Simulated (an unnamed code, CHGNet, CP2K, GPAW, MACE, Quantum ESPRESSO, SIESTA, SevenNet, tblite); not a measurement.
**SIESTA on BPO4 (I-4) (96 atoms): settings against a plane-wave reference**

Aim: run BPO4 (I-4) (96 atoms) in SIESTA and see how near its forces come to a plane-wave reference.

Main program and level: SIESTA 5.4.2; the method is named at each step.

The database entry behind the starting cell is an old determination (1934), so it need not match the best structure at ambient conditions.

## (1) Starting point

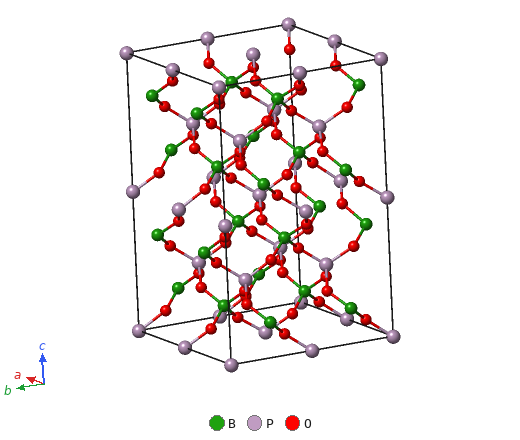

The starting structure, seen from a free direction (boron green, phosphorus pink, oxygen red). Bonds to atoms that aren't drawn are left out. Some periodic images of atoms are drawn too.

The cell holds 96 atoms: 16 B, 16 P and 64 O. Its edges and angles: a = 8.664 Å, b = 8.664 Å, c = 13.280 Å, α = 90.0°, β = 90.0°, γ = 90.0°. It derives from BPO4 (I-4), repeated 2×2×2. BPO4, space group I-4, structure from the Crystallography Open Database, 2 x 2 x 2 conventional cells; every coordinate displaced by a Gaussian of 0.01 Å. Then every atom was moved at random, 0.02 Å r.m.s. a Cartesian component.

The yardstick, on the same geometry:

```
method                                           : Kohn-Sham DFT, PBE, PAW, plane waves (unnamed code); cutoff 420 eV, Γ point, fermi-dirac smearing of 0.05 eV; PAW set soft_2
r.m.s. force component                           : 1.301 eV/Å
longest force                                    : 7.245 eV/Å
pressure                                         : 9.315 GPa
gap (highest filled to lowest empty level) : 7.163 eV
SCF cycles                                       : 8
time                                             : 6.8 s on 8 threads of Arm Neoverse V2, shared host
CPU time                                         : 48 s
```

## (2) PBE, DZP, shift 0.01 Ry, mesh 500 Ry

Method: Kohn-Sham DFT, PBE, PseudoDojo 0.4.1 norm-conserving pseudopotentials (converted to PSML), numerical atomic orbitals (DZP), diagonalisation.

The .psml files are PseudoDojo norm-conserving potentials that we converted to this format, checked against plane waves on the same files for H, C, O, Si, Ge and Ca alone.

input.fdf

```
SystemLabel cell
NumberOfAtoms 96
NumberOfSpecies 3
%block ChemicalSpeciesLabel
  1 5 B
  2 15 P
  3 8 O
%endblock ChemicalSpeciesLabel
LatticeConstant 1.0 Ang
%block LatticeVectors
  8.66400 0.00000 0.00000
  0.00000 8.66400 0.00000
  0.00000 0.00000 13.28000
%endblock LatticeVectors
PAO.BasisSize DZP
PAO.EnergyShift 0.01 Ry
XC.Functional GGA
XC.Authors PBE
MeshCutoff 500 Ry
%block kgrid_Monkhorst_Pack
  1 0 0 0.0
  0 1 0 0.0
  0 0 1 0.0
%endblock kgrid_Monkhorst_Pack
SolutionMethod diagon
OccupationFunction FD
ElectronicTemperature 580 K
SCF.Mixer.Method Pulay
SCF.Mixer.Weight 0.15
SCF.Mixer.History 8
SCF.Mix Hamiltonian
MaxSCFIterations 300
SCF.DM.Tolerance 1e-04
SCF.H.Tolerance 1.0e-3 eV
WriteForces T
Write.HirshfeldPop T
Write.VoronoiPop T
Write.DM F
Write.H F
XML.Write F
AtomicCoordinatesFormat Fractional
%block AtomicCoordinatesAndAtomicSpecies
  0.00222 0.24947 0.12595 1
  0.25004 0.99609 0.37240 1
  0.99872 0.00021 0.99842 2
  0.25491 0.24929 0.25203 2
  0.06384 0.12680 0.06492 3
  0.43018 0.37182 0.06632 3
  0.12705 0.42969 0.43247 3
  0.37393 0.06793 0.43820 3
  0.32277 0.37652 0.31603 3
  0.18287 0.11560 0.31324 3
  0.38113 0.18284 0.18733 3
  0.12057 0.32502 0.18105 3
  0.00034 0.24566 0.62376 1
  0.25122 0.00146 0.87364 1
  0.99908 0.99876 0.49937 2
  0.25531 0.25397 0.74906 2
  0.06662 0.12755 0.56213 3
  0.42831 0.36712 0.56681 3
  0.13046 0.43345 0.93149 3
  0.37031 0.07173 0.93573 3
  0.32334 0.38216 0.81126 3
  0.17929 0.11984 0.81453 3
  0.38263 0.18127 0.68625 3
  0.11511 0.31720 0.68393 3
  0.99915 0.74875 0.12678 1
  0.25233 0.49904 0.37507 1
  0.99732 0.50190 0.99947 2
  0.25027 0.74985 0.24886 2
  0.06624 0.62814 0.06474 3
  0.43272 0.87283 0.06264 3
  0.12544 0.93339 0.43779 3
  0.36718 0.56906 0.43199 3
  0.31871 0.88521 0.31606 3
  0.18404 0.62491 0.31673 3
  0.38019 0.68583 0.18676 3
  0.11812 0.82176 0.18463 3
  0.00055 0.75210 0.62460 1
  0.25232 0.50383 0.87581 1
  0.00099 0.49959 0.49987 2
  0.24839 0.74742 0.74908 2
  0.07025 0.63160 0.56433 3
  0.43068 0.87225 0.56646 3
  0.12574 0.93252 0.93406 3
  0.37138 0.56678 0.93216 3
  0.31958 0.87776 0.81620 3
  0.17657 0.61677 0.81562 3
  0.37912 0.67726 0.68686 3
  0.11940 0.81889 0.68580 3
  0.50202 0.25122 0.12578 1
  0.74782 0.99955 0.37521 1
  0.50192 0.99895 0.99935 2
  0.74560 0.25301 0.25317 2
  0.57057 0.12636 0.06672 3
  0.93113 0.37352 0.06732 3
  0.62940 0.43076 0.43525 3
  0.87118 0.07057 0.43422 3
[... 36 atom lines left out ...]
  0.81691 0.88275 0.81705 3
  0.67784 0.62358 0.81641 3
  0.88292 0.68015 0.68548 3
  0.61866 0.82122 0.68388 3
%endblock AtomicCoordinatesAndAtomicSpecies
```

On the command line:

```bash
$ OMP_NUM_THREADS=1 mpirun -np 4 siesta < input.fdf > output.txt
```

The program printed:

```text
Version         : 5.4.2
reinit: System Name:
reinit: System Label: cell
initatom: Reading input for the pseudopotentials and atomic orbitals ----------
Species number:   1 Atomic number:    5 Label: B
Species number:   2 Atomic number:   15 Label: P
Species number:   3 Atomic number:    8 Label: O
Ground state valence configuration (from tables):   2s02  2p01  3d00  4f00
Ground state valence configuration (from tables):   3s02  3p03  3d00  4f00
Ground state valence configuration (from tables):   2s02  2p04  3d00  4f00
---- Processing specs for species: B
GGA--PBE XC_GGA_X_PBE--XC_GGA_C_PBE pb
---- Processing specs for species: P
GGA--PBE XC_GGA_X_PBE--XC_GGA_C_PBE pb
---- Processing specs for species: O
GGA--PBE XC_GGA_X_PBE--XC_GGA_C_PBE pb
B pseudopotential only contains V_ls up to l=1 -- lmxkb reset.
P pseudopotential only contains V_ls up to l=2 -- lmxkb reset.
O pseudopotential only contains V_ls up to l=2 -- lmxkb reset.
Using PAO.SplitTailNorm
%block ChemicalSpeciesLabel
    1    5 B                       # Species index, atomic number, species label
    2   15 P                       # Species index, atomic number, species label
    3    8 O                       # Species index, atomic number, species label
%endblock ChemicalSpeciesLabel
%block PAO.Basis                 # Define Basis set
B                     2                    # Species label, number of l-shells
 n=2   0   2                         # n, l, Nzeta
   5.254      3.670
   1.000      1.000
 n=2   1   2 P   1                   # n, l, Nzeta, Polarization, NzetaPol
   6.393      4.475
[...]
P                     2                    # Species label, number of l-shells
 n=3   0   2                         # n, l, Nzeta
[...]
n=3   1   2 P   1                   # n, l, Nzeta, Polarization, NzetaPol
[...]
O                     2                    # Species label, number of l-shells
 n=2   0   2                         # n, l, Nzeta
[...]
n=2   1   2 P   1                   # n, l, Nzeta, Polarization, NzetaPol
   4.300      2.782
   1.000      1.000
%endblock PAO.Basis
coor:   Atomic-coordinates input format  =     Fractional
siesta: System type = bulk
initatomlists: Number of atoms, orbitals, and projectors:     96  1248  1248
siesta: ******************** Simulation parameters ****************************
Total number of electrons:   512.000000
Total ionic charge:   512.000000
 Kpoints in:            1 . Kpoints trimmed:            1
siesta: k-grid: Number of k-points = 1
siesta: k-points from Monkhorst-Pack grid
siesta: k-cutoff (effective) =     4.332 Ang
siesta: k-point supercell and displacements
siesta: k-grid:     1     0     0      0.000
siesta: k-grid:     0     1     0      0.000
siesta: k-grid:     0     0     1      0.000
                     ====================================
                        Single-point calculation
                     ====================================
outcell: Unit cell vectors (Ang):
        8.664000    0.000000    0.000000
        0.000000    8.664000    0.000000
        0.000000    0.000000   13.280000
outcell: Cell vector modules (Ang)   :    8.664000    8.664000   13.280000
outcell: Cell angles (23,13,12) (deg):     90.0000     90.0000     90.0000
outcell: Cell volume (Ang**3)        :    996.8618
Gamma-point calculation with multiply-connected orbital pairs
Gamma-point calculation with multiply-connected orbital pairs
Folding of H and S implicitly performed
Folding of H and S implicitly performed
new_DM -- step:     1
Initializing Density Matrix...
Attempting to read DM from file... Failed...
DM filled with atomic data:
InitMesh: MESH = 120 x 120 x 180 = 2592000
InitMesh: Mesh cutoff (required, used) =   500.000   507.751 Ry
stepf: Fermi-Dirac step function
        iscf     Eharris(eV)        E_KS(eV)     FreeEng(eV)     dDmax    Ef(eV) dHmax(eV)
   scf:    1   -32808.638346   -33077.257239   -33077.257239  1.636232 -6.023201  5.263126
   scf:    2   -33134.303148   -33107.754948   -33107.754948  0.039482 -5.810986  3.266594
   scf:    3   -33138.074547   -33129.244580   -33129.244580  0.073772 -5.578800  0.371025
[...]
scf:    9   -33129.437881   -33129.437814   -33129.437814  0.000367 -5.676806  0.003324
   scf:   10   -33129.437831   -33129.437825   -33129.437825  0.000070 -5.676347  0.000353
SCF Convergence by DM+H criterion
max |DM_out - DM_in|         :     0.0000698064
max |H_out - H_in|      (eV) :     0.0003526667
SCF cycle converged after 10 iterations
Using DM_out to compute the final energy and forces
siesta: E_KS(eV) =           -33129.4378
siesta: E_KS - E_eggbox =    -33129.4378
siesta: Atomic forces (eV/Ang):
     1   -0.831876    0.235885   -0.266771
     2   -1.101776    1.410292    2.127671
     3   -1.465716   -0.482275    0.549040
[...]
95   -0.547803   -0.646386    0.645020
    96    1.842674    0.362340    1.621088
----------------------------------------
   Tot    0.015380   -0.007742   -0.001359
----------------------------------------
   Max    5.619485
   Res    1.327665    sqrt( Sum f_i^2 / 3N )
----------------------------------------
   Max    5.619485    constrained
Stress tensor Voigt[x,y,z,yz,xz,xy] (kbar):     -109.15     -103.48     -103.13      -18.24       -2.89        5.47
(Free)E + p*V (eV/cell)   -33063.9493
Target enthalpy (eV/cell)   -33129.4378
siesta: Program's energy decomposition (eV):
siesta: Ebs     =     -7786.423783
siesta: Eions   =     50249.960509
siesta: Ena     =      8371.876266
siesta: Ekin    =     21970.534906
siesta: Enl     =     -4343.806818
siesta: DEna    =       -51.444634
siesta: DUscf   =        31.204236
siesta: Ex      =     -8238.121920
siesta: Ec      =      -619.719351
siesta: Exc     =     -8857.841271
siesta: Eharris =    -33129.437831
siesta: Etot    =    -33129.437825
siesta: FreeEng =    -33129.437825
siesta: Final energy (eV):
siesta:  Band Struct. =   -7786.423783
siesta:       Kinetic =   21970.534906
siesta:       Hartree =   11174.308025
siesta:         Exch. =   -8238.121920
siesta:         Corr. =    -619.719351
siesta:   Exch.-corr. =   -8857.841271
siesta:  Ion-electron =  -42165.184233
siesta:       Ion-ion =  -15251.255252
siesta:         Total =  -33129.437825
siesta:         Fermi =      -5.676347
siesta: Stress tensor (static) (eV/Ang**3):
siesta:    -0.068128    0.003416   -0.001803
siesta:     0.003414   -0.064587   -0.011383
siesta:    -0.001803   -0.011384   -0.064369
siesta: Cell volume =        996.861819 Ang**3
siesta: Pressure (static):
siesta:                Solid            Molecule  Units
siesta:           0.00071551          0.00076302  Ry/Bohr**3
siesta:           0.06569471          0.07005768  eV/Ang**3
siesta:         105.25452275        112.24477719  kBar
    Orbital volume contribution        =          30.232253 eV
    (Free)E + p_basis*V_orbitals       =      -33099.205571 eV
    (Free)Eharris+ p_basis*V_orbitals  =      -33099.205577 eV
Hirshfeld Atomic Populations:
Atom #   charge [q] valence [e]  Species
     1     0.153949    2.846051  B
     2     0.184730    2.815270  B
     3     0.471121    4.528879  P
     4     0.482423    4.517577  P
     5    -0.159500    6.159500  O
     6    -0.151591    6.151591  O
     7    -0.166034    6.166034  O
[...]
13     0.163352    2.836648  B
[...]
15     0.462409    4.537591  P
[...]
--------------------
 Total     0.000005
Voronoi Atomic Populations:
Atom #   charge [q] valence [e]  Species
[...]
85     0.211596    2.788404  B
    86     0.212980    2.787020  B
    87     0.566475    4.433525  P
    88     0.571911    4.428089  P
[...]
95    -0.170669    6.170669  O
    96    -0.195411    6.195411  O
--------------------
 Total     0.000005
```

Hardware: 4 MPI ranks of Arm Neoverse V2, shared host.

Banners, paths, timers and routine set-up lines are dropped from the logs unmarked, and long logs keep their key lines alone; longer cuts are marked.

Numbers from this run, and their distance from the reference:

```
r.m.s. force component                           : 1.328 eV/Å
r.m.s. difference of force components            : 236.8 meV/Å
longest difference of force vectors              : 710.7 meV/Å
force difference over r.m.s. force               : 18.2 %
slope of forces against the reference's          : 1.004
correlation of force components                  : 0.984
gap (highest filled to lowest empty level) : 7.917 eV
gap difference                                   : 0.7542 eV
pressure                                         : 10.53 GPa
pressure difference                              : 1.21 GPa
```

Length of the force difference by element (eV/Å):

```
element  atoms   mean  most
      B     16  0.083  0.21
      O     64   0.49  0.71
      P     16  0.091  0.18
```

Levels nearest the highest filled one (eV from it): -0.33, -0.29, -0.28, -0.25, -0.24, -0.22, -0.17, -0.15, -0.11, -0.10, -0.06, 0.00, 7.92, 8.12, 8.19, 8.26, 8.34, 8.41, 8.42, 8.46, 8.52, 8.56, 8.68, 8.70.

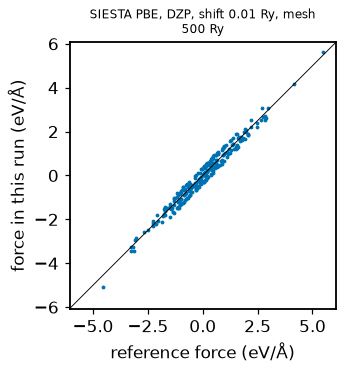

Force components against those of the reference; the line marks equality.

The surroundings of P63, which bears the longest force, nearest first, numbered as they follow in the input and with coordinates relative to it.

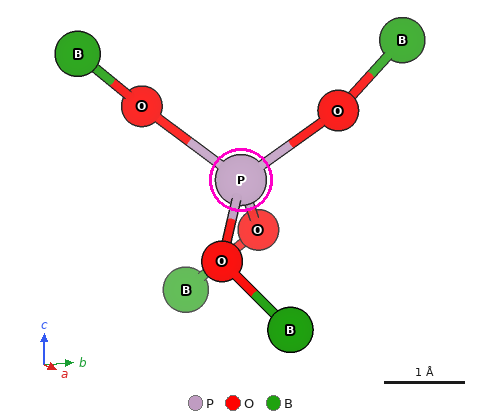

The atoms of the table, within 2.8 Å (arrows a, b, c point along x, y, z); some may hide others; the central atom is ringed.

```
atom      x      y      z  distance (Å)  bonds  Hirshfeld charge (e)     Fx     Fy  Fz (eV/Å)
 P63   0.00   0.00   0.00          0.00      4                  0.47   5.62  -2.30       4.18
  O8  -1.05   0.56  -0.79          1.43      2                 -0.14  -5.06   2.53      -3.45
 O42  -0.56  -1.13   0.91          1.56      2                 -0.17  -1.01   0.44      -1.00
 O65   0.66   1.08   0.93          1.57      2                 -0.17   0.29  -1.04      -1.47
 O79   1.16  -0.61  -0.86          1.57      2                 -0.17  -1.45  -1.07       1.56
  B2  -2.12  -0.06  -1.66          2.70      4                  0.18  -1.10   1.41       2.13
 B61   0.05   2.12   1.70          2.72      4                  0.15  -0.20  -0.21      -0.91
 B50   2.19  -0.03  -1.63          2.73      4                  0.15   1.04   0.24       0.73
 B85   0.03  -2.17   1.70          2.76      4                  0.16  -0.19  -0.41      -0.10
```

Forces lie 18 % from the reference's.

The difference per atom is largest on O (0.49 eV/Å on average, against 0.091 on P).

## (3) PBE, SZ, shift 0.02 Ry, mesh 500 Ry, order-N, radius 5.5 Å, eta -2.31 eV

Method: Kohn-Sham DFT, PBE, PseudoDojo 0.4.1 norm-conserving pseudopotentials (converted to PSML), numerical atomic orbitals (SZ), order-N functional with localised wave functions.

Changes to input.fdf since step 2:

```diff
@@ -14,4 +14,4 @@
 %endblock LatticeVectors
-PAO.BasisSize DZP
-PAO.EnergyShift 0.01 Ry
+PAO.BasisSize SZ
+PAO.EnergyShift 0.02 Ry
 XC.Functional GGA
@@ -24,12 +24,15 @@
 %endblock kgrid_Monkhorst_Pack
-SolutionMethod diagon
-OccupationFunction FD
-ElectronicTemperature 580 K
+SolutionMethod ordern
+ON.Functional Kim
+ON.eta -2.31 eV
+ON.RcLWF 5.5 Ang
+ON.MaxNumIter 1000
+ON.Etol 1.0e-8
 SCF.Mixer.Method Pulay
-SCF.Mixer.Weight 0.15
+SCF.Mixer.Weight 0.2
 SCF.Mixer.History 8
 SCF.Mix Hamiltonian
-MaxSCFIterations 300
-SCF.DM.Tolerance 1e-04
-SCF.H.Tolerance 1.0e-3 eV
+MaxSCFIterations 80
+SCF.DM.Tolerance 1e-03
+SCF.H.Converge F
 WriteForces T
```

The program printed:

```text
Version         : 5.4.2
reinit: System Name:
reinit: System Label: cell
initatom: Reading input for the pseudopotentials and atomic orbitals ----------
Species number:   1 Atomic number:    5 Label: B
Species number:   2 Atomic number:   15 Label: P
Species number:   3 Atomic number:    8 Label: O
Ground state valence configuration (from tables):   2s02  2p01  3d00  4f00
[... lines left out ...]
cgwf: WARNING: E. increased; resetting CG
[... lines left out ...]
SCF Convergence by DM criterion
[... lines left out ...]
SCF cycle converged after 9 iterations
[... lines left out ...]
   Max    9.858784
[... lines left out ...]
   Max    9.858784    constrained
Stress tensor Voigt[x,y,z,yz,xz,xy] (kbar):     -501.46     -492.16     -454.62      -26.97       -4.95        7.84
[... lines left out ...]
siesta: FreeEng =    -32871.117702
[... lines left out ...]
siesta:         482.74565468        581.80236371  kBar
[... lines left out ...]
    (Free)E + p_basis*V_orbitals       =      -32859.694862 eV
    (Free)Eharris+ p_basis*V_orbitals  =      -32859.694902 eV
Hirshfeld Atomic Populations:
Atom #   charge [q] valence [e]  Species
     1     0.163329    2.836671  B
     2     0.183016    2.816984  B
     3     0.710297    4.289703  P
     4     0.712624    4.287376  P
     5    -0.220180    6.220180  O
     6    -0.210348    6.210348  O
     7    -0.228819    6.228819  O
[...]
13     0.170507    2.829493  B
[...]
15     0.715596    4.284404  P
[...]
--------------------
 Total    -0.000083
Voronoi Atomic Populations:
Atom #   charge [q] valence [e]  Species
[...]
85     0.278981    2.721019  B
    86     0.281317    2.718683  B
    87     0.777126    4.222874  P
    88     0.789726    4.210274  P
[...]
95    -0.245038    6.245038  O
    96    -0.264211    6.264211  O
--------------------
 Total    -0.000083
```

Against the reference:

```
r.m.s. force component                          : 2.53 eV/Å
r.m.s. difference of force components           : 2167 meV/Å
longest difference of force vectors             : 7342 meV/Å
force difference over r.m.s. force              : 166.6 %
slope of forces against the reference's         : 1.005
correlation of force components                 : 0.5164
energy less the same-level run's                : 0.1898 meV/atom
r.m.s. force difference from the same-level run : 2.58 meV/Å
```

This is a coarse setting, run to see what it loses.

Against the first run (18 %), the force difference from the reference is 167 %.

The difference per atom is largest on O (4.5 eV/Å on average, against 1.1 on P).

(Part 1 of 2 ends here.)

[Also dropped from logs without a mark: logging warnings of Python, and SIESTA's first energy breakdown and zero terms.]

[Logs are printed without paths, hosts, clocks, repeated set-up lines and the standing remarks that a program may print on its own settings, such as how far it seeks lower states.]

[Hosts, paths, dates, database ids (printed as entryN), source tags and the programs' standing remarks are cut or masked in the printed files.]

[This study's Quantum ESPRESSO runs used version 7.5.]
